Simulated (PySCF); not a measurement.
# From one method to the next for SbC⁻, part 3 of 3

PySCF 2.14.0; each run moves one setting of the base script, with the edits that it forces. Earlier steps stand in the parts before.

## Step 5: Revpbe (RKS)

Variant 3 changes functional: none (Hartree–Fock) → revpbe; SCF type: RHF → RKS; step after the SCF: mp2 → analyze.

input.py reads:

```python
from pyscf import gto, dft

mol = gto.M(
    atom='Sb 0 0 0; C 0 0 1.957',
    basis='ano-rcc-vdzp',
    charge=-1,
    spin=0,
    symmetry=True,
    verbose=4,
)
mf = dft.RKS(mol, xc='revpbe')
mf = mf.sfx2c1e()
mf.kernel()
mf.analyze()
print('orbital energies (hartree):', mf.mo_energy[..., max(0, mol.nelec[1]-3):mol.nelec[0]+3].round(4))
```

Command:

```
OMP_NUM_THREADS=1 python input.py
```

Log:

```text
[... 32 set-up lines left out, the same as in an earlier log ...]
******** <class 'pyscf.x2c.sfx2c1e.sfX2C1eSymAdaptedRKS'> ********
method = sfX2C1eSymAdaptedRKS
[... 12 set-up lines left out, the same as in an earlier log ...]
XC library pyscf.dft.libxc version 7.0.0
    S. Lehtola, C. Steigemann, M. J.T. Oliveira, and M. A.L. Marques.,  SoftwareX 7, 1–5 (2018)
XC functionals = revpbe
    Y. Zhang and W. Yang.,  Phys. Rev. Lett. 80, 890 (1998)
    J. P. Perdew, K. Burke, and M. Ernzerhof.,  Phys. Rev. Lett. 77, 3865 (1996)
    J. P. Perdew, K. Burke, and M. Ernzerhof.,  Phys. Rev. Lett. 78, 1396 (1997)
radial grids:
    Treutler-Ahlrichs [JCP 102, 346 (1995); DOI:10.1063/1.469408] (M4) radial grids
[... 1 set-up line left out, the same as in an earlier log ...]
becke partition: Becke, JCP 88, 2547 (1988); DOI:10.1063/1.454033
pruning grids: <function nwchem_prune>
grids dens level: 3
symmetrized grids: True
atomic radii adjust function: <function treutler_atomic_radii_adjust>
small_rho_cutoff = 0
[... 8 set-up lines left out, the same as in an earlier log ...]
tot grids = 36080
init E= -6518.60909870166
HOMO (E1y) = -0.239746651200422  LUMO (E1y) = -0.119211760094395  gap/eV = 3.27992
cycle= 1 E= -6518.50477701837  delta_E= 0.104  |g|= 0.614  |ddm|= 2.32
HOMO (A1) = 0.176054949562535  LUMO (A1) = 0.286039439500063  gap/eV = 2.99283
cycle= 2 E= -6517.29142623931  delta_E= 1.21  |g|= 1.68  |ddm|= 4.76
HOMO (A1) = 0.0461747028332602  LUMO (E1y) = 0.147520372999613  gap/eV = 2.75776
cycle= 3 E= -6518.61203732488  delta_E= -1.32  |g|= 0.248  |ddm|= 4.53
HOMO (A1) = 0.0125300808514122  LUMO (E1y) = 0.114599841591142  gap/eV = 2.77746
cycle= 4 E= -6518.61938928732  delta_E= -0.00735  |g|= 0.18  |ddm|= 0.234
HOMO (A1) = 0.0237403600386319  LUMO (E1y) = 0.124121339773684  gap/eV = 2.73151
cycle= 5 E= -6518.62853038375  delta_E= -0.00914  |g|= 0.0495  |ddm|= 0.158
HOMO (A1) = 0.0302267406173304  LUMO (E1y) = 0.129838833219644  gap/eV = 2.71058
cycle= 6 E= -6518.62930260696  delta_E= -0.000772  |g|= 0.0103  |ddm|= 0.0597
HOMO (A1) = 0.0307678560695734  LUMO (E1y) = 0.130409226037814  gap/eV = 2.71138
cycle= 7 E= -6518.62925242821  delta_E= 5.02e-05  |g|= 0.0144  |ddm|= 0.0256
HOMO (A1) = 0.0312198140385984  LUMO (E1y) = 0.13072892898225  gap/eV = 2.70778
cycle= 8 E= -6518.62932430194  delta_E= -7.19e-05  |g|= 0.000965  |ddm|= 0.0181
HOMO (A1) = 0.0312355140637433  LUMO (E1y) = 0.130751577063251  gap/eV = 2.70797
cycle= 9 E= -6518.62932458638  delta_E= -2.84e-07  |g|= 0.000106  |ddm|= 0.00113
HOMO (A1) = 0.0312394273570797  LUMO (E1y) = 0.130751469762476  gap/eV = 2.70786
cycle= 10 E= -6518.62932459001  delta_E= -3.64e-09  |g|= 3.05e-05  |ddm|= 0.000139
HOMO (A1) = 0.0312398025928005  LUMO (E1y) = 0.130751885442313  gap/eV = 2.70786
cycle= 11 E= -6518.6293245903  delta_E= -2.89e-10  |g|= 6.59e-06  |ddm|= 3.48e-05
HOMO (A1) = 0.031240522743313  LUMO (E1y) = 0.130752505121564  gap/eV = 2.70786
Extra cycle  E= -6518.62932459018  delta_E= 1.17e-10  |g|= 1.94e-05  |ddm|= 2.75e-05
converged SCF energy = -6518.62932459018
**** SCF Summaries ****
Total Energy =                       -6518.629324590183387
Nuclear Repulsion Energy =              82.743089699294842
One-electron Energy =                -9130.206924039375735
Two-electron Energy =                 2528.834509749897734
Two-electron Coulomb Energy =         2706.391004256146971
DFT Exchange-Correlation Energy =     -177.556494506249464
HOMO-LUMO gap [eV] =                     2.707858966110034
Wave-function symmetry id = 0
occupancy for each irrep:     A1  E1x  E1y  E2x  E2y  E3x  E3y
                              13    6    6    2    2    0    0
**** MO energy ****
MO #1 (A1 #1), energy= -1111.31196911111 occ= 2
MO #2 (A1 #2), energy= -168.931181574976 occ= 2
MO #3 (E1x #1), energy= -151.730200780463 occ= 2
MO #4 (E1y #1), energy= -151.730200780463 occ= 2
MO #5 (A1 #3), energy= -151.729336666206 occ= 2
MO #6 (A1 #4), energy= -32.9254453552334 occ= 2
MO #7 (E1x #2), energy= -27.3054718422477 occ= 2
MO #8 (E1y #2), energy= -27.3054718422477 occ= 2
MO #9 (A1 #5), energy= -27.3033356457817 occ= 2
MO #10 (E2x #1), energy= -18.6848007441224 occ= 2
MO #11 (E2y #1), energy= -18.6848007441224 occ= 2
MO #12 (E1x #3), energy= -18.6833268165486 occ= 2
MO #13 (E1y #3), energy= -18.6833268165486 occ= 2
MO #14 (A1 #6), energy= -18.6828501313596 occ= 2
MO #15 (A1 #7), energy= -9.72705515213146 occ= 2
MO #16 (A1 #8), energy= -5.1990040625602 occ= 2
MO #17 (E1x #4), energy= -3.47679193143768 occ= 2
MO #18 (E1y #4), energy= -3.47679193143768 occ= 2
MO #19 (A1 #9), energy= -3.47289724929947 occ= 2
MO #20 (A1 #10), energy= -0.96702744506036 occ= 2
MO #21 (E2x #2), energy= -0.96622686196308 occ= 2
MO #22 (E2y #2), energy= -0.96622686196308 occ= 2
MO #23 (E1x #5), energy= -0.963386887820009 occ= 2
MO #24 (E1y #5), energy= -0.963386887820009 occ= 2
MO #25 (A1 #11), energy= -0.324586936759988 occ= 2
MO #26 (A1 #12), energy= -0.147918366726935 occ= 2
MO #27 (E1x #6), energy= 0.0141954572723617 occ= 2
MO #28 (E1y #6), energy= 0.0141954572723617 occ= 2
MO #29 (A1 #13), energy= 0.031240522743313 occ= 2
MO #30 (E1x #7), energy= 0.130752505121564 occ= 0
MO #31 (E1y #7), energy= 0.130752505121564 occ= 0
MO #32 (A1 #14), energy= 0.222217534325114 occ= 0
MO #33 (E1x #8), energy= 0.393171838743383 occ= 0
MO #34 (E1y #8), energy= 0.393171838743383 occ= 0
MO #35 (A1 #15), energy= 0.475339144814654 occ= 0
MO #36 (A1 #16), energy= 0.53717130958401 occ= 0
MO #37 (E2x #3), energy= 0.655610075733925 occ= 0
MO #38 (E2y #3), energy= 0.655610075733925 occ= 0
MO #39 (A1 #17), energy= 0.665073642625455 occ= 0
MO #40 (E1x #9), energy= 0.672909532998106 occ= 0
MO #41 (E1y #9), energy= 0.672909532998106 occ= 0
MO #42 (E1x #10), energy= 0.81791671316041 occ= 0
MO #43 (E1y #10), energy= 0.81791671316041 occ= 0
MO #44 (A1 #18), energy= 0.962727668540054 occ= 0
MO #45 (E2x #4), energy= 1.20556711854594 occ= 0
MO #46 (E2y #4), energy= 1.20556711854594 occ= 0
MO #47 (A1 #19), energy= 1.24855190842719 occ= 0
MO #48 (E1x #11), energy= 1.4543924016608 occ= 0
MO #49 (E1y #11), energy= 1.4543924016608 occ= 0
MO #50 (A1 #20), energy= 1.8236220435418 occ= 0
MO #51 (E3x #1), energy= 1.92722722706397 occ= 0
MO #52 (E3y #1), energy= 1.92722722706397 occ= 0
MO #53 (E2x #5), energy= 1.93805476495238 occ= 0
MO #54 (E2y #5), energy= 1.93805476495238 occ= 0
MO #55 (E1x #12), energy= 2.02559395183674 occ= 0
MO #56 (E1y #12), energy= 2.02559395183674 occ= 0
MO #57 (A1 #21), energy= 2.51177590374073 occ= 0
 ** Mulliken pop on meta-lowdin orthogonal AOs  **
 ** Mulliken pop  **
pop of  0 Sb 1s           2.00000
pop of  0 Sb 2s           2.00000
pop of  0 Sb 3s           1.99999
pop of  0 Sb 4s           1.99999
pop of  0 Sb 5s           1.81592
pop of  0 Sb 6s           0.01312
pop of  0 Sb 2px          2.00000
pop of  0 Sb 2py          2.00000
pop of  0 Sb 2pz          2.00000
pop of  0 Sb 3px          1.99999
pop of  0 Sb 3py          1.99999
pop of  0 Sb 3pz          1.99999
pop of  0 Sb 4px          2.00000
pop of  0 Sb 4py          2.00000
pop of  0 Sb 4pz          1.99999
pop of  0 Sb 5px          1.26427
pop of  0 Sb 5py          1.26427
pop of  0 Sb 5pz          1.05753
pop of  0 Sb 6px          0.00248
pop of  0 Sb 6py          0.00248
pop of  0 Sb 6pz          0.00678
pop of  0 Sb 3dxy         1.99999
pop of  0 Sb 3dyz         1.99999
pop of  0 Sb 3dz^2        1.99999
pop of  0 Sb 3dxz         1.99999
pop of  0 Sb 3dx2-y2      1.99999
pop of  0 Sb 4dxy         1.99983
pop of  0 Sb 4dyz         1.99966
pop of  0 Sb 4dz^2        1.99894
pop of  0 Sb 4dxz         1.99966
pop of  0 Sb 4dx2-y2      1.99983
pop of  0 Sb 5dxy         0.00018
pop of  0 Sb 5dyz         0.00206
pop of  0 Sb 5dz^2        0.00251
pop of  0 Sb 5dxz         0.00206
pop of  0 Sb 5dx2-y2      0.00018
pop of  0 Sb 4f-3         0.00000
pop of  0 Sb 4f-2         0.00000
pop of  0 Sb 4f-1         0.00014
pop of  0 Sb 4f+0         0.00036
pop of  0 Sb 4f+1         0.00014
pop of  0 Sb 4f+2         0.00000
pop of  0 Sb 4f+3         0.00000
pop of  1 C 1s            1.99992
pop of  1 C 2s            1.76704
pop of  1 C 3s            0.02645
pop of  1 C 2px           0.72782
pop of  1 C 2py           0.72782
pop of  1 C 2pz           1.30077
pop of  1 C 3px           0.00213
pop of  1 C 3py           0.00213
pop of  1 C 3pz           0.00440
pop of  1 C 3dxy          0.00000
pop of  1 C 3dyz          0.00145
pop of  1 C 3dz^2         0.00632
pop of  1 C 3dxz          0.00145
pop of  1 C 3dx2-y2       0.00000
 ** Mulliken atomic charges  **
charge of    0Sb =     -0.43228
charge of    1C =     -0.56772
Dipole moment(X, Y, Z, Debye): -0.00000,  0.00000, -4.88353
orbital energies (hartree): [0.0142 0.0142 0.0312 0.1308 0.1308 0.2222]
```

It took 14 s on 1 thread of Arm Neoverse N1, shared host; peak memory 0.21 GiB.

This run: E(SCF) = -6518.629325 Eh, 11 cycles.

## Step 6: Olyp (RKS)

Variant 4 changes functional: none (Hartree–Fock) → olyp; SCF type: RHF → RKS; step after the SCF: mp2 → analyze.

input.py reads:

```python
from pyscf import gto, dft

mol = gto.M(
    atom='Sb 0 0 0; C 0 0 1.957',
    basis='ano-rcc-vdzp',
    charge=-1,
    spin=0,
    symmetry=True,
    verbose=4,
)
mf = dft.RKS(mol, xc='olyp')
mf = mf.sfx2c1e()
mf.kernel()
mf.analyze()
print('orbital energies (hartree):', mf.mo_energy[..., max(0, mol.nelec[1]-3):mol.nelec[0]+3].round(4))
```

Command:

```
OMP_NUM_THREADS=1 python input.py
```

Log:

```text
[... 48 set-up lines left out, the same as in an earlier log ...]
XC functionals = olyp
    N. C. Handy and A. J. Cohen.,  Mol. Phys. 99, 403 (2001)
    C. Lee, W. Yang, and R. G. Parr.,  Phys. Rev. B 37, 785 (1988)
    B. Miehlich, A. Savin, H. Stoll, and H. Preuss.,  Chem. Phys. Lett. 157, 200 (1989)
[... 18 set-up lines left out, the same as in an earlier log ...]
init E= -6520.79099694377
HOMO (E1y) = -0.23656981241569  LUMO (E1y) = -0.115978166388767  gap/eV = 3.28147
cycle= 1 E= -6520.68164357035  delta_E= 0.109  |g|= 0.608  |ddm|= 2.31
HOMO (A1) = 0.179861319302812  LUMO (A1) = 0.286692734996255  gap/eV = 2.90703
cycle= 2 E= -6519.49263562541  delta_E= 1.19  |g|= 1.66  |ddm|=  4.8
HOMO (A1) = 0.0499886934790061  LUMO (E1y) = 0.152769278032499  gap/eV = 2.79680
cycle= 3 E= -6520.78024178153  delta_E= -1.29  |g|= 0.299  |ddm|= 4.61
HOMO (A1) = 0.0223944302233496  LUMO (E1y) = 0.12554085886841  gap/eV = 2.80676
cycle= 4 E= -6520.80168330225  delta_E= -0.0214  |g|= 0.124  |ddm|= 0.337
HOMO (A1) = 0.02925339921907  LUMO (E1y) = 0.131592199230833  gap/eV = 2.78478
cycle= 5 E= -6520.80157504669  delta_E= 0.000108  |g|= 0.111  |ddm|= 0.118
HOMO (A1) = 0.0338166207430346  LUMO (E1y) = 0.135138831579016  gap/eV = 2.75712
cycle= 6 E= -6520.80558223043  delta_E= -0.00401  |g|= 0.00876  |ddm|= 0.137
HOMO (A1) = 0.0359004171992261  LUMO (E1y) = 0.137097297371733  gap/eV = 2.75371
cycle= 7 E= -6520.80556497092  delta_E= 1.73e-05  |g|= 0.012  |ddm|= 0.0231
HOMO (A1) = 0.0362398408614069  LUMO (E1y) = 0.137324582407331  gap/eV = 2.75066
cycle= 8 E= -6520.8056143556  delta_E= -4.94e-05  |g|= 0.000972  |ddm|= 0.015
HOMO (A1) = 0.0362556392981404  LUMO (E1y) = 0.137343531818946  gap/eV = 2.75074
cycle= 9 E= -6520.80561465647  delta_E= -3.01e-07  |g|= 0.000141  |ddm|= 0.00113
HOMO (A1) = 0.0362589732555088  LUMO (E1y) = 0.137343238245785  gap/eV = 2.75064
cycle= 10 E= -6520.80561466335  delta_E= -6.88e-09  |g|= 2.58e-05  |ddm|= 0.000184
HOMO (A1) = 0.0362590739166651  LUMO (E1y) = 0.137343401326052  gap/eV = 2.75064
cycle= 11 E= -6520.80561466356  delta_E= -2.07e-10  |g|= 7.25e-06  |ddm|= 2.81e-05
HOMO (A1) = 0.036259859765094  LUMO (E1y) = 0.137344067885455  gap/eV = 2.75064
Extra cycle  E= -6520.80561466343  delta_E= 1.28e-10  |g|= 2.04e-05  |ddm|= 2.9e-05
converged SCF energy = -6520.80561466343
**** SCF Summaries ****
Total Energy =                       -6520.805614663428969
Nuclear Repulsion Energy =              82.743089699294842
One-electron Energy =                -9132.224335477663772
Two-electron Energy =                 2528.675631114940643
Two-electron Coulomb Energy =         2708.486612187512037
DFT Exchange-Correlation Energy =     -179.810981072571337
HOMO-LUMO gap [eV] =                     2.750641407689153
Wave-function symmetry id = 0
occupancy for each irrep:     A1  E1x  E1y  E2x  E2y  E3x  E3y
                              13    6    6    2    2    0    0
**** MO energy ****
MO #1 (A1 #1), energy= -1111.1807036989 occ= 2
MO #2 (A1 #2), energy= -169.099808805629 occ= 2
MO #3 (E1x #1), energy= -151.931188167596 occ= 2
MO #4 (E1y #1), energy= -151.931188167596 occ= 2
MO #5 (A1 #3), energy= -151.930247363281 occ= 2
MO #6 (A1 #4), energy= -32.9916455710647 occ= 2
MO #7 (E1x #2), energy= -27.3800473294255 occ= 2
MO #8 (E1y #2), energy= -27.3800473294255 occ= 2
MO #9 (A1 #5), energy= -27.3778281962551 occ= 2
MO #10 (E2x #1), energy= -18.7783131894746 occ= 2
MO #11 (E2y #1), energy= -18.7783131894746 occ= 2
MO #12 (E1x #3), energy= -18.7767815073472 occ= 2
MO #13 (E1y #3), energy= -18.7767815073472 occ= 2
MO #14 (A1 #6), energy= -18.7762651687414 occ= 2
MO #15 (A1 #7), energy= -9.73174553850619 occ= 2
MO #16 (A1 #8), energy= -5.2148273040129 occ= 2
MO #17 (E1x #4), energy= -3.49240190330498 occ= 2
MO #18 (E1y #4), energy= -3.49240190330498 occ= 2
MO #19 (A1 #9), energy= -3.48819462385824 occ= 2
MO #20 (A1 #10), energy= -0.979246187535607 occ= 2
MO #21 (E2x #2), energy= -0.978774744523005 occ= 2
MO #22 (E2y #2), energy= -0.978774744523005 occ= 2
MO #23 (E1x #5), energy= -0.975739764203425 occ= 2
MO #24 (E1y #5), energy= -0.975739764203425 occ= 2
MO #25 (A1 #11), energy= -0.320699805815833 occ= 2
MO #26 (A1 #12), energy= -0.143451701085191 occ= 2
MO #27 (E1x #6), energy= 0.0210926094088917 occ= 2
MO #28 (E1y #6), energy= 0.0210926094088917 occ= 2
MO #29 (A1 #13), energy= 0.036259859765094 occ= 2
MO #30 (E1x #7), energy= 0.137344067885455 occ= 0
MO #31 (E1y #7), energy= 0.137344067885455 occ= 0
MO #32 (A1 #14), energy= 0.226142218341801 occ= 0
MO #33 (E1x #8), energy= 0.394337009338664 occ= 0
MO #34 (E1y #8), energy= 0.394337009338664 occ= 0
MO #35 (A1 #15), energy= 0.476751855465108 occ= 0
MO #36 (A1 #16), energy= 0.54303660245671 occ= 0
MO #37 (E2x #3), energy= 0.6583353233323 occ= 0
MO #38 (E2y #3), energy= 0.6583353233323 occ= 0
MO #39 (A1 #17), energy= 0.671462148952697 occ= 0
MO #40 (E1x #9), energy= 0.68051968473261 occ= 0
MO #41 (E1y #9), energy= 0.68051968473261 occ= 0
MO #42 (E1x #10), energy= 0.824848326209777 occ= 0
MO #43 (E1y #10), energy= 0.824848326209777 occ= 0
MO #44 (A1 #18), energy= 0.970639985260167 occ= 0
MO #45 (E2x #4), energy= 1.20921234352472 occ= 0
MO #46 (E2y #4), energy= 1.20921234352472 occ= 0
MO #47 (A1 #19), energy= 1.2490991738238 occ= 0
MO #48 (E1x #11), energy= 1.45625726165116 occ= 0
MO #49 (E1y #11), energy= 1.45625726165116 occ= 0
MO #50 (A1 #20), energy= 1.822213821158 occ= 0
MO #51 (E3x #1), energy= 1.92285714739107 occ= 0
MO #52 (E3y #1), energy= 1.92285714739107 occ= 0
MO #53 (E2x #5), energy= 1.93386436223282 occ= 0
MO #54 (E2y #5), energy= 1.93386436223282 occ= 0
MO #55 (E1x #12), energy= 2.02188318468268 occ= 0
MO #56 (E1y #12), energy= 2.02188318468268 occ= 0
MO #57 (A1 #21), energy= 2.51055615633368 occ= 0
 ** Mulliken pop on meta-lowdin orthogonal AOs  **
 ** Mulliken pop  **
pop of  0 Sb 1s           2.00000
pop of  0 Sb 2s           2.00000
pop of  0 Sb 3s           1.99999
pop of  0 Sb 4s           1.99998
pop of  0 Sb 5s           1.81576
pop of  0 Sb 6s           0.01306
pop of  0 Sb 2px          2.00000
pop of  0 Sb 2py          2.00000
pop of  0 Sb 2pz          2.00000
pop of  0 Sb 3px          1.99999
pop of  0 Sb 3py          1.99999
pop of  0 Sb 3pz          1.99999
pop of  0 Sb 4px          1.99998
pop of  0 Sb 4py          1.99998
pop of  0 Sb 4pz          1.99998
pop of  0 Sb 5px          1.26190
pop of  0 Sb 5py          1.26190
pop of  0 Sb 5pz          1.05680
pop of  0 Sb 6px          0.00210
pop of  0 Sb 6py          0.00210
pop of  0 Sb 6pz          0.00753
pop of  0 Sb 3dxy         2.00000
pop of  0 Sb 3dyz         2.00000
pop of  0 Sb 3dz^2        2.00000
pop of  0 Sb 3dxz         2.00000
pop of  0 Sb 3dx2-y2      2.00000
pop of  0 Sb 4dxy         1.99997
pop of  0 Sb 4dyz         1.99983
pop of  0 Sb 4dz^2        1.99921
pop of  0 Sb 4dxz         1.99983
pop of  0 Sb 4dx2-y2      1.99997
pop of  0 Sb 5dxy         0.00003
pop of  0 Sb 5dyz         0.00200
pop of  0 Sb 5dz^2        0.00247
pop of  0 Sb 5dxz         0.00200
pop of  0 Sb 5dx2-y2      0.00003
pop of  0 Sb 4f-3         0.00000
pop of  0 Sb 4f-2         0.00000
pop of  0 Sb 4f-1         0.00015
pop of  0 Sb 4f+0         0.00037
pop of  0 Sb 4f+1         0.00015
pop of  0 Sb 4f+2         0.00000
pop of  0 Sb 4f+3         0.00000
pop of  1 C 1s            1.99994
pop of  1 C 2s            1.76991
pop of  1 C 3s            0.02578
pop of  1 C 2px           0.73035
pop of  1 C 2py           0.73035
pop of  1 C 2pz           1.29839
pop of  1 C 3px           0.00221
pop of  1 C 3py           0.00221
pop of  1 C 3pz           0.00458
pop of  1 C 3dxy          0.00000
pop of  1 C 3dyz          0.00149
pop of  1 C 3dz^2         0.00628
pop of  1 C 3dxz          0.00149
pop of  1 C 3dx2-y2       0.00000
 ** Mulliken atomic charges  **
charge of    0Sb =     -0.42703
charge of    1C =     -0.57297
Dipole moment(X, Y, Z, Debye): -0.00000,  0.00000, -4.96780
orbital energies (hartree): [0.0211 0.0211 0.0363 0.1373 0.1373 0.2261]
```

It took 15 s on 1 thread of Arm Neoverse N1, shared host; peak memory 0.21 GiB.

Outcome: E(SCF) = -6520.805615 Eh, 11 cycles.

## Step 7: Polarisability

Variant 5 changes step after the SCF: mp2 → polarizability.

input.py reads:

```python
from pyscf import gto, scf
from pyscf.prop.polarizability import rhf as pol

mol = gto.M(
    atom='Sb 0 0 0; C 0 0 1.957',
    basis='ano-rcc-vdzp',
    charge=-1,
    spin=0,
    symmetry=True,
    verbose=4,
)
mf = scf.RHF(mol)
mf = mf.sfx2c1e()
mf.kernel()
print('polarizability (a.u.)')
print(pol.Polarizability(mf).polarizability().round(4))
mf.dip_moment()
print('orbital energies (hartree):', mf.mo_energy[..., max(0, mol.nelec[1]-3):mol.nelec[0]+3].round(4))
```

Command:

```
OMP_NUM_THREADS=1 python input.py
```

Log, cut to the lines that bear on the results:

```text
[lines on the frontier levels of each cycle are left out]
[... 54 set-up lines left out, the same as in an earlier log ...]
init E= -6515.49326913717
cycle= 1 E= -6515.66177884792  delta_E= -0.169  |g|= 0.182  |ddm|= 2.26
cycle= 2 E= -6515.67427042021  delta_E= -0.0125  |g|= 0.138  |ddm|= 0.543
cycle= 3 E= -6515.67956766721  delta_E= -0.0053  |g|= 0.0673  |ddm|= 0.211
cycle= 4 E= -6515.68139771664  delta_E= -0.00183  |g|= 0.0241  |ddm|= 0.138
cycle= 5 E= -6515.68188540275  delta_E= -0.000488  |g|= 0.0121  |ddm|= 0.0843
cycle= 6 E= -6515.68204502284  delta_E= -0.00016  |g|= 0.00489  |ddm|= 0.0651
cycle= 7 E= -6515.68207057451  delta_E= -2.56e-05  |g|= 0.00127  |ddm|= 0.0286
cycle= 8 E= -6515.68207280337  delta_E= -2.23e-06  |g|= 0.00034  |ddm|= 0.00933
cycle= 9 E= -6515.68207286497  delta_E= -6.16e-08  |g|= 2.46e-05  |ddm|= 0.00119
cycle= 10 E= -6515.68207286528  delta_E= -3.18e-10  |g|= 3.82e-06  |ddm|= 5.36e-05
Extra cycle  E= -6515.68207286528  delta_E= 1.82e-12  |g|= 1.98e-06  |ddm|= 8.47e-06
converged SCF energy = -6515.68207286528
polarizability (a.u.)
Isotropic polarizability 44.1718565652
Polarizability anisotropy 45.4168349577
[[29.0329 -0.     -0.    ]
 [-0.     29.0329 -0.    ]
 [-0.     -0.     74.4497]]
Dipole moment(X, Y, Z, Debye): -0.00000,  0.00000, -4.70008
orbital energies (hartree): [-0.1367 -0.0834 -0.0834  0.2734  0.2734  0.3433]
```

It took 12 s on 1 thread of Arm Neoverse N1, shared host.

Result: E(SCF) = -6515.682073 Eh (no change), 10 cycles, α(xx, yy, zz) = 29.0, 29.0, 74.4 bohr³.

## Step 8: Side by side

This closing draws on all 3 parts.

```tsv
run	E(SCF) (hartree)	from base (eV)	cycles	gap (eV)	after the SCF
base	-6515.682073	0	10	9.71	MP2 correlation -15.775 eV, core frozen
MP2	-6515.682073	0.0000	10	9.71	MP2 correlation -18.018 eV
CASCI	-6515.682073	0.0000	10	9.71	CASCI correlation -1.531 eV
revpbe (RKS)	-6518.629325	not comparable	11	2.71	n/a
olyp (RKS)	-6520.805615	not comparable	11	2.75	n/a
polarisability	-6515.682073	0.0000	10	9.71	n/a
```

Wall time on 1 thread of Arm Neoverse N1, shared host, start-up included: base 12 s; MP2 12 s; CASCI 12 s; revpbe (RKS) 14 s; olyp (RKS) 15 s; polarisability 12 s.

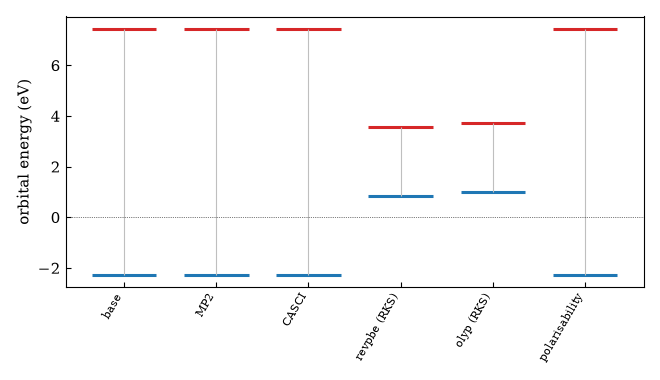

Frontier levels by run: filled blue, empty red.

In words: Total energies of different functionals can't be compared with each other; differences within one functional can.
